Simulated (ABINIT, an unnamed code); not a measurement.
# LiBH4 (F-43m): Raman and infrared activity

Aim: Raman and infrared lines of LiBH4 (F-43m).

Calculated with ABINIT 10.8.3; DFT LDA, scalar-relativistic, plane waves, PseudoDojo norm-conserving pseudopotentials.

## (1) Starting point

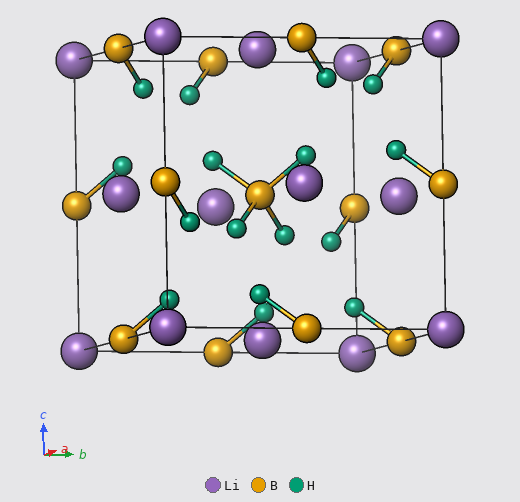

The starting structure, seen slightly off an axis (lithium purple, boron orange, hydrogen teal). This picture shows the conventional cell, with its axes. Some periodic images of atoms are drawn too.

Structure file:

```cif
data_structure
_symmetry_space_group_name_H-M 'P 1'
_symmetry_Int_Tables_number 1
_cell_length_a 3.9149
_cell_length_b 3.9149
_cell_length_c 3.9149
_cell_angle_alpha 60.000
_cell_angle_beta 60.000
_cell_angle_gamma 60.000
_cell_volume 42.43
loop_
_atom_site_label
_atom_site_type_symbol
_atom_site_fract_x
_atom_site_fract_y
_atom_site_fract_z
_atom_site_occupancy
Li1 Li 0.00000 0.00000 0.00000 1
B2 B 0.50000 0.50000 0.50000 1
H3 H 0.37312 0.37312 0.88065 1
H4 H 0.88065 0.37312 0.37312 1
H5 H 0.37312 0.88065 0.37312 1
H6 H 0.37312 0.37312 0.37312 1
```

## (2) Relaxing the cell and atoms

The harmonic expansion needs vanishing forces, and a free crystal bears no stress, so cell and atoms are brought to rest. Stress is more sensitive to the basis than forces are: the last 3 Ha under the cutoff are smoothed with ecutsm, and the cutoff is raised above that of the later runs.

The starting cell comes from a relaxation made beforehand in the unnamed code (LDA, PseudoDojo NC).

Contents of relax.abi:

```
# relaxation
ionmov 2
optcell 2
dilatmx 1.08
ntime 40
tolmxf 1.0d-05
tolvrs 1.0d-14
prtwf 0
prtden 0
chksymtnons 0

# basis, mesh and filling
ecut 42.0
ecutsm 3.0
ngkpt 6 6 6
nshiftk 1
shiftk 0.0 0.0 0.0
istwfk *1
occopt 1
nband 5
nstep 100
diemac 9.0
prtebands 0
prtgsr 0

# cell and atoms
acell 3*1.0 Angstrom
rprim 
    -2.768219108 0.0 2.768219108
    0.0 2.768219108 2.768219108
    -2.768219108 2.768219108 0.0
ntypat 3
znucl 3 5 1
natom 6
typat 1 2 3 3 3 3
xred 
    0.0 0.0 0.0
    0.5 0.5 0.5
    0.3731178919 0.3731178919 0.8806463243
    0.8806463243 0.3731178919 0.3731178919
    0.3731178919 0.8806463243 0.3731178919
    0.3731178919 0.3731178919 0.3731178919
pp_dirpath "./pseudo"
pseudos "Li.upf, B.upf, H.upf"
```

Command:

```console
$ OMP_NUM_THREADS=1 mpirun -n 4 abinit relax.abi > relax.log
```

Numbers of over 12 decimals in the logs are rounded to 6 here.

relax.abo, the main output file:

```text
[banners, grids, parts of the stress and lines that vanish by symmetry left out]
- input  file    -> relax.abi
- output file    -> relax.abo
- root for input  files -> relaxi
[...]
Symmetries : space group F-4 3 m (#216); Bravais cF (face-center cubic)
[...]
mpw =        4720          nfft =      110592          nkpt =          16
[...]
== DATASET  1 ==================================================================
[...]
cutoff_energies: {ecut:  42.0, pawecutdg:  -1.0, }
[...]
ETOT  1  -12.351604787098    -1.235E+01 4.701E-02 9.283E+02
 ETOT  2  -12.421972197280    -7.037E-02 7.308E-07 7.245E+01
 ETOT  3  -12.429090778677    -7.119E-03 7.153E-05 3.530E+00
 ETOT  4  -12.429337144555    -2.464E-04 2.021E-06 4.954E-02
 ETOT  5  -12.429339403419    -2.259E-06 1.469E-08 4.136E-04
[...]
At SCF step   11       vres2   =  2.58E-16 < tolvrs=  1.00E-14 =>converged.
[...]
sigma(1 1)=  3.09827060E-07  sigma(3 2)=  0.00000000E+00
  sigma(2 2)=  3.09827060E-07  sigma(3 1)=  0.00000000E+00
  sigma(3 3)=  3.09827060E-07  sigma(2 1)=  0.00000000E+00
[...]
convergence: {deltae:  1.172E-13, res2:  2.584E-16, residm:  6.014E-19, diffor: null, }
etotal    :  -1.24293394E+01
[...]
ETOT  1  -12.429339422292    -1.243E+01 7.958E-13 6.741E-06
[...]
At SCF step    7       vres2   =  2.82E-15 < tolvrs=  1.00E-14 =>converged.
[...]
sigma(1 1)=  2.58470936E-07  sigma(3 2)=  0.00000000E+00
  sigma(2 2)=  2.58470936E-07  sigma(3 1)=  0.00000000E+00
  sigma(3 3)=  2.58470936E-07  sigma(2 1)=  0.00000000E+00
[...]
convergence: {deltae: -5.151E-14, res2:  2.818E-15, residm:  4.372E-20, diffor: null, }
etotal    :  -1.24293394E+01
[...]
ETOT  1  -12.429339412703    -1.243E+01 6.053E-12 2.899E-04
[...]
At SCF step    8       vres2   =  1.30E-15 < tolvrs=  1.00E-14 =>converged.
[...]
sigma(1 1)= -5.35691613E-08  sigma(3 2)=  0.00000000E+00
  sigma(2 2)= -5.35691613E-08  sigma(3 1)=  0.00000000E+00
  sigma(3 3)= -5.35691613E-08  sigma(2 1)=  0.00000000E+00
[...]
convergence: {deltae:  5.471E-13, res2:  1.303E-15, residm:  7.707E-20, diffor: null, }
etotal    :  -1.24293394E+01
[...]
ETOT  1  -12.429339433258    -1.243E+01 1.936E-13 1.077E-05
[...]
At SCF step    7       vres2   =  8.14E-15 < tolvrs=  1.00E-14 =>converged.
[...]
sigma(1 1)= -7.99778312E-08  sigma(3 2)=  0.00000000E+00
  sigma(2 2)= -7.99778312E-08  sigma(3 1)=  0.00000000E+00
  sigma(3 3)= -7.99778312E-08  sigma(2 1)=  0.00000000E+00
[...]
convergence: {deltae:  6.448E-13, res2:  8.141E-15, residm:  5.803E-20, diffor: null, }
etotal    :  -1.24293394E+01
[...]
ETOT  1  -12.429339433678    -1.243E+01 8.886E-13 5.797E-05
[...]
ETOT  7  -12.429339437174    -3.766E-13 2.507E-19 4.147E-14
 ETOT  8  -12.429339437174    -1.599E-13 9.560E-21 2.494E-16
 At SCF step    8       vres2   =  2.49E-16 < tolvrs=  1.00E-14 =>converged.
[...]
sigma(1 1)= -5.47591377E-08  sigma(3 2)=  0.00000000E+00
  sigma(2 2)= -5.47591377E-08  sigma(3 1)=  0.00000000E+00
  sigma(3 3)= -5.47591377E-08  sigma(2 1)=  0.00000000E+00
[...]
convergence: {deltae: -1.599E-13, res2:  2.494E-16, residm:  9.560E-21, diffor: null, }
etotal    :  -1.24293394E+01
[...]
At Broyd/MD step   5, gradients are converged :
[...]
sigma(1 1)= -5.47591377E-08  sigma(3 2)=  0.00000000E+00
  sigma(2 2)= -5.47591377E-08  sigma(3 1)=  0.00000000E+00
  sigma(3 3)= -5.47591377E-08  sigma(2 1)=  0.00000000E+00
[...]
- sigma(1 1)= -1.61106945E-03  sigma(3 2)=  0.00000000E+00
- sigma(2 2)= -1.61106945E-03  sigma(3 1)=  0.00000000E+00
- sigma(3 3)= -1.61106945E-03  sigma(2 1)=  0.00000000E+00
[...]
fcart     -2.1175823681E-22  7.0586078938E-23 -7.0586078938E-23
           strten     -5.4759137750E-08 -5.4759137750E-08 -5.4759137750E-08
================================================================================

[key lines of the parts left out:]
pressure_GPa:   1.6111E-03
Total energy (etotal) [Ha]= -1.24293394371742E+01
```

Run time: 11 s. Hardware: 4 MPI ranks of Intel Xeon 6975P-C (Granite Rapids), shared host; 43 s of CPU time.

Little changed from the start: no atom moved by 0.005 Å and no cell edge by 0.1 %.

Numbers from this step:

* volume per atom: 7.069 Å³
* pressure: 0.001611 GPa

## (3) Self-consistent run for the response

The response is built on these wavefunctions, so the potential is converged far more tightly than an energy would need. The mesh is shifted off Γ, since shifted meshes converge sums over the zone faster.

Contents of gs.abi:

```
# ground state
tolvrs 1.0d-16
prtden 1
prtwf 1

# basis, mesh and filling
ecut 34.0
ngkpt 6 6 6
nshiftk 4
shiftk 
    0.5 0.5 0.5
    0.5 0.0 0.0
    0.0 0.5 0.0
    0.0 0.0 0.5
istwfk *1
occopt 1
nband 5
nstep 100
diemac 9.0
prtebands 0
prtgsr 0

# cell and atoms
acell 3*1.0 Angstrom
rprim 
    -2.767900724 0.0 2.767900724
    0.0 2.767900724 2.767900724
    -2.767900724 2.767900724 0.0
ntypat 3
znucl 3 5 1
natom 6
typat 1 2 3 3 3 3
xred 
    0.0 0.0 0.0
    0.5 0.5 0.5
    0.3731062976 0.3731062976 0.8806811073
    0.8806811073 0.3731062976 0.3731062976
    0.3731062976 0.8806811073 0.3731062976
    0.3731062976 0.3731062976 0.3731062976
pp_dirpath "./pseudo"
pseudos "Li.upf, B.upf, H.upf"
```

Command:

```console
$ OMP_NUM_THREADS=1 mpirun -n 4 abinit gs.abi > gs.log
```

gs.abo, the main output file:

```text
[banners, grids, parts of the stress and lines that vanish by symmetry left out]
- input  file    -> gs.abi
- output file    -> gs.abo
- root for input  files -> gsi
[...]
Symmetries : space group F-4 3 m (#216); Bravais cF (face-center cubic)
[...]
mpw =        2725          nfft =       64000          nkpt =          28
[...]
== DATASET  1 ==================================================================
[...]
cutoff_energies: {ecut:  34.0, pawecutdg:  -1.0, }
[...]
ETOT  1  -12.345764121693    -1.235E+01 8.654E-02 5.444E+02
 ETOT  2  -12.421316732009    -7.555E-02 1.278E-05 4.441E+01
 ETOT  3  -12.428879743757    -7.563E-03 7.298E-05 1.968E+00
 ETOT  4  -12.429116264855    -2.365E-04 1.896E-06 2.827E-02
 ETOT  5  -12.429118302443    -2.038E-06 1.222E-08 2.639E-04
[...]
ETOT 11  -12.429118320868    -2.132E-13 8.436E-19 1.316E-15
 ETOT 12  -12.429118320868    -5.347E-13 1.070E-21 7.147E-17
 At SCF step   12       vres2   =  7.15E-17 < tolvrs=  1.00E-16 =>converged.
[...]
sigma(1 1)=  8.10009259E-06  sigma(3 2)=  0.00000000E+00
  sigma(2 2)=  8.10009259E-06  sigma(3 1)=  0.00000000E+00
  sigma(3 3)=  8.10009259E-06  sigma(2 1)=  0.00000000E+00
[...]
convergence: {deltae: -5.347E-13, res2:  7.147E-17, residm:  1.070E-21, diffor: null, }
etotal    :  -1.24291183E+01
[...]
sigma(1 1)=  8.10009259E-06  sigma(3 2)=  0.00000000E+00
  sigma(2 2)=  8.10009259E-06  sigma(3 1)=  0.00000000E+00
  sigma(3 3)=  8.10009259E-06  sigma(2 1)=  0.00000000E+00
[...]
- sigma(1 1)=  2.38312952E-01  sigma(3 2)=  0.00000000E+00
- sigma(2 2)=  2.38312952E-01  sigma(3 1)=  0.00000000E+00
- sigma(3 3)=  2.38312952E-01  sigma(2 1)=  0.00000000E+00
[...]
fcart     -0.0000000000E+00 -0.0000000000E+00  2.8234431575E-22
           strten      8.1000925920E-06  8.1000925920E-06  8.1000925920E-06
================================================================================

[key lines of the parts left out:]
pressure_GPa:  -2.3831E-01
```

It took 4.1 s on 4 MPI ranks.

This step gave:

```yaml
pressure: -0.2383 GPa
```

The cell stands at -0.24 GPa: the relaxation ran with a smoothed and higher cutoff and on another k mesh.

## (4) Empty bands

Empty bands on the ground state's density check that the gap assumed so far is there in this cell.

Contents of gap.abi:

```
# empty bands on the ground state's density
iscf -2
getden_filepath "gso_DEN"
tolwfr 1.0d-12
nbdbuf 2
prtwf 0

# basis, mesh and filling
ecut 34.0
ngkpt 8 8 8
nshiftk 1
shiftk 0.0 0.0 0.0
istwfk *1
occopt 1
nband 9
nstep 100
diemac 9.0
prtebands 0
prtgsr 0

# cell and atoms
acell 3*1.0 Angstrom
rprim 
    -2.767900724 0.0 2.767900724
    0.0 2.767900724 2.767900724
    -2.767900724 2.767900724 0.0
ntypat 3
znucl 3 5 1
natom 6
typat 1 2 3 3 3 3
xred 
    0.0 0.0 0.0
    0.5 0.5 0.5
    0.3731062976 0.3731062976 0.8806811073
    0.8806811073 0.3731062976 0.3731062976
    0.3731062976 0.8806811073 0.3731062976
    0.3731062976 0.3731062976 0.3731062976
pp_dirpath "./pseudo"
pseudos "Li.upf, B.upf, H.upf"
```

Command:

```console
$ OMP_NUM_THREADS=1 mpirun -n 4 abinit gap.abi > gap.log
```

gap.abo, the main output file:

```text
[banners, grids, parts of the stress and lines that vanish by symmetry left out]
- input  file    -> gap.abi
- output file    -> gap.abo
- root for input  files -> gapi
[...]
Symmetries : space group F-4 3 m (#216); Bravais cF (face-center cubic)
[...]
mpw =        2733          nfft =       64000          nkpt =          29
[...]
== DATASET  1 ==================================================================
[...]
cutoff_energies: {ecut:  34.0, pawecutdg:  -1.0, }
[...]
-outvars: echo values of variables after computation
            acell      1.8897261259E+00  1.8897261259E+00  1.8897261259E+00 Bohr
================================================================================
```

Run time: 3.5 s. Hardware: 4 MPI ranks; 13 s of CPU time.

Read from the output:

```
gap on the k-mesh : 5.654 eV
```

In this cell the gap on the mesh is 5.7 eV, indirect (smallest direct 6.2 eV), so fixed occupations hold.

(Continued in part 2 of 3.)

[Host names and launcher messages were left out of these logs when they were recorded.]

[Logs are printed without paths, hosts, clocks, repeated set-up lines and the standing remarks that a program may print on its own settings, such as how far it seeks lower states.]

[Hosts, paths, dates, database ids (printed as entryN), source tags and the programs' standing remarks are cut or masked in the printed files.]
